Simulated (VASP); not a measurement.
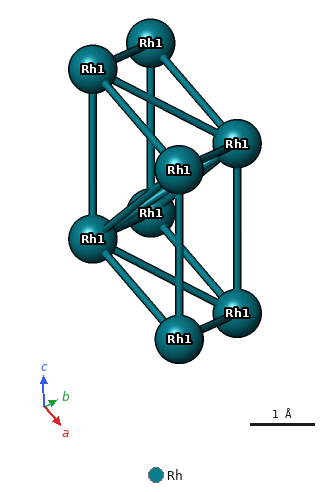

The structure (ball-and-stick view of the reduced cell, seen slightly off an axis; atoms are numbered from 1 in the order of the input). Near neighbours in the crystal (not all of them lie inside the picture): Rh has 12 Rh at 2.64 to 2.73 Å.

## What a change does: single-point calculation on Rh

System: Rh (P-1, 1 atom in the cell).
Method of run 1: Kohn-Sham DFT of a periodic cell, PBEsol, VASP PAW PBE potentials, gw, no spin polarisation (VASP 6.6.1).

The structure derives from an entry of the Crystallography Open Database. 

## INCAR, run 1
```
PREC = Accurate
ENCUT = 600
EDIFF = 1E-7
ISMEAR = 1
SIGMA = 0.1
LREAL = F
LASPH = T
NELM = 100
ALGO = Normal
ISIF = 2
LWAVE = F
LCHARG = F
GGA = PS
```

## KPOINTS, run 1
```
Automatic mesh
0
Gamma
  9 9 9
```

## POSCAR, run 1
```
Rh
1.0
    0.0009160000      1.8571690000      1.8738110000
    1.8858520000     -0.0229690000      1.8976960000
    1.9065670000      1.9017700000     -0.0436840000
Rh
1
Direct
    0.0039900000      0.0075670000     -0.0074410000
```

Launched with:
```bash
cat potpaw_PBE.64/Rh_sv_GW/POTCAR > POTCAR
mpirun -np 1 vasp_std > vasp.out
```

Hardware: 1 thread of Intel Xeon (Granite Rapids), 64 GiB of memory available, shared host.

## OSZICAR and lines of OUTCAR (run 1)
```
N       E                     dE             d eps       ncg     rms          rms(c)
DAV:   1     0.287021600957E+03    0.28702E+03   -0.10996E+04  8856   0.195E+03
DAV:   2     0.113179814247E+02   -0.27570E+03   -0.25637E+03  8880   0.801E+02
DAV:   3    -0.801513757396E+01   -0.19333E+02   -0.17885E+02 12472   0.198E+02
DAV:   4    -0.856215406750E+01   -0.54702E+00   -0.54058E+00 11992   0.359E+01
DAV:   5    -0.858280859815E+01   -0.20655E-01   -0.20648E-01 13364   0.621E+00    0.596E+01
DAV:   6    -0.732003668185E+01    0.12628E+01   -0.33648E+00 14124   0.427E+01    0.247E+01
DAV:   7    -0.727325504693E+01    0.46782E-01   -0.79976E-02 14336   0.415E+00    0.796E+00
DAV:   8    -0.726711846698E+01    0.61366E-02   -0.18125E-02 11032   0.420E+00    0.512E-01
DAV:   9    -0.726710047028E+01    0.17997E-04   -0.43987E-04 14244   0.538E-01    0.190E-01
DAV:  10    -0.726706625477E+01    0.34216E-04   -0.34734E-05 13324   0.123E-01    0.422E-02
DAV:  11    -0.726706648041E+01   -0.22564E-06   -0.16957E-06 14200   0.245E-02    0.775E-03
DAV:  12    -0.726706651134E+01   -0.30938E-07   -0.97348E-08  8008   0.608E-03
   1 F= -.72670665E+01 E0= -.72668616E+01  d E =-.614830E-03
[... from OUTCAR:]
  free energy    TOTEN  =        -7.26706651 eV
  energy without entropy =       -7.26645168  energy(sigma->0) =       -7.26686157
 E-fermi :  10.7543     XC(G=0): -14.3305     alpha+bet :-15.0648
  free  energy   TOTEN  =        -7.2670665113 eV
  energy  without entropy=       -7.2664516814  energy(sigma->0) =       -7.26686157
```

The input of run 2 differs as follows (lines with − go, lines with + come):
```diff
-ALGO = Normal
+ALGO = Fast
```

Predict how the results change.

Both reach the same energy, so the change doesn't alter the result. The SCF takes 20 iterations against 12. On the same kind of shared host run 2 took about 1.8 times as long.

## OSZICAR and lines of OUTCAR (run 2)
```
N       E                     dE             d eps       ncg     rms          rms(c)
DAV:   1     0.287021600957E+03    0.28702E+03   -0.10996E+04  8856   0.195E+03
DAV:   2     0.113179814247E+02   -0.27570E+03   -0.25637E+03  8880   0.801E+02
DAV:   3    -0.801513757396E+01   -0.19333E+02   -0.17885E+02 12472   0.198E+02
DAV:   4    -0.856215406750E+01   -0.54702E+00   -0.54058E+00 11992   0.359E+01
DAV:   5    -0.858280859815E+01   -0.20655E-01   -0.20648E-01 13364   0.621E+00    0.596E+01
RMM:   6    -0.719012745289E+01    0.13927E+01   -0.20548E+00  8979   0.353E+01    0.234E+01
RMM:   7    -0.732173221984E+01   -0.13160E+00   -0.27023E+00 12293   0.138E+01    0.582E+00
RMM:   8    -0.728574641597E+01    0.35986E-01   -0.10506E-01 10766   0.796E+00    0.581E+00
RMM:   9    -0.726809529599E+01    0.17651E-01   -0.58864E-02 10845   0.572E+00    0.535E-01
RMM:  10    -0.726672446937E+01    0.13708E-02   -0.24134E-02 12255   0.212E+00    0.177E-01
RMM:  11    -0.726708199995E+01   -0.35753E-03   -0.35606E-03 13830   0.833E-01    0.284E-01
RMM:  12    -0.726711151284E+01   -0.29513E-04   -0.52587E-04 15046   0.287E-01    0.587E-01
RMM:  13    -0.726711454329E+01   -0.30304E-05   -0.67676E-04 11392   0.477E-01    0.786E-01
RMM:  14    -0.726712522029E+01   -0.10677E-04   -0.12801E-04 13367   0.137E-01    0.714E-01
RMM:  15    -0.726709366162E+01    0.31559E-04   -0.27737E-05 12871   0.914E-02    0.537E-01
RMM:  16    -0.726707303297E+01    0.20629E-04   -0.32588E-05 12667   0.824E-02    0.293E-01
RMM:  17    -0.726706978571E+01    0.32473E-05   -0.98267E-06 13584   0.391E-02    0.172E-01
RMM:  18    -0.726706700383E+01    0.27819E-05   -0.46565E-06 11586   0.421E-02    0.827E-02
RMM:  19    -0.726706652050E+01    0.48333E-06   -0.35176E-06 12328   0.235E-02    0.250E-02
RMM:  20    -0.726706647263E+01    0.47871E-07   -0.86085E-07 10809   0.159E-02
   1 F= -.72670665E+01 E0= -.72668616E+01  d E =-.614650E-03
[... from OUTCAR:]
  free energy    TOTEN  =        -7.26706647 eV
  energy without entropy =       -7.26645182  energy(sigma->0) =       -7.26686159
 E-fermi :  10.7543     XC(G=0): -14.3305     alpha+bet :-15.0648
  free  energy   TOTEN  =        -7.2670664726 eV
  energy  without entropy=       -7.2664518226  energy(sigma->0) =       -7.26686159
```

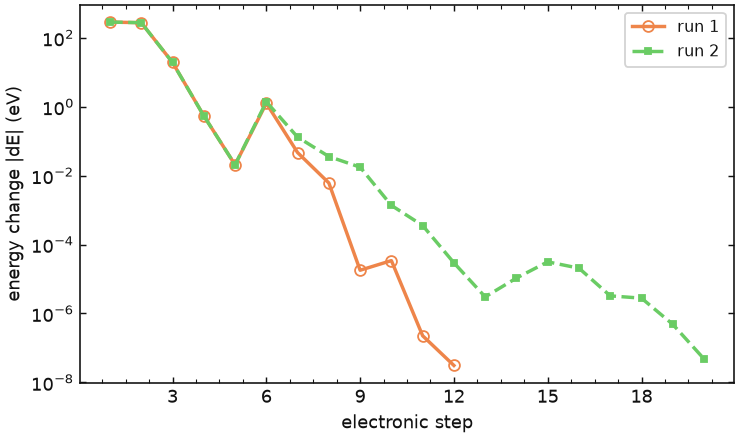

Convergence of the two runs: energy change |dE| against the electronic step. Run 1 takes 12 steps in all, and run 2 takes 20.

## The two runs side by side

```tsv
quantity	run 1	run 2
outcome	converged	converged
free energy per atom (eV)	−7.2671	−7.2671
energy per atom, smearing taken to zero (eV)	−7.2669	−7.2669
gap on the mesh (eV)	0.00	0.00
pressure (GPa)	−3.94	−3.97
largest force (eV/Å)	0.000	0.000
SCF iterations	12	20
irreducible k-points	365	365
plane waves at Γ	473	473
```

Cost: of two timed runs behind this (PBEsol single point), the shorter needed 25 s of wall time and the longer 46 s, on one MPI rank of Intel Xeon 6975P-C (Granite Rapids). The machines were shared, so the times are rough.
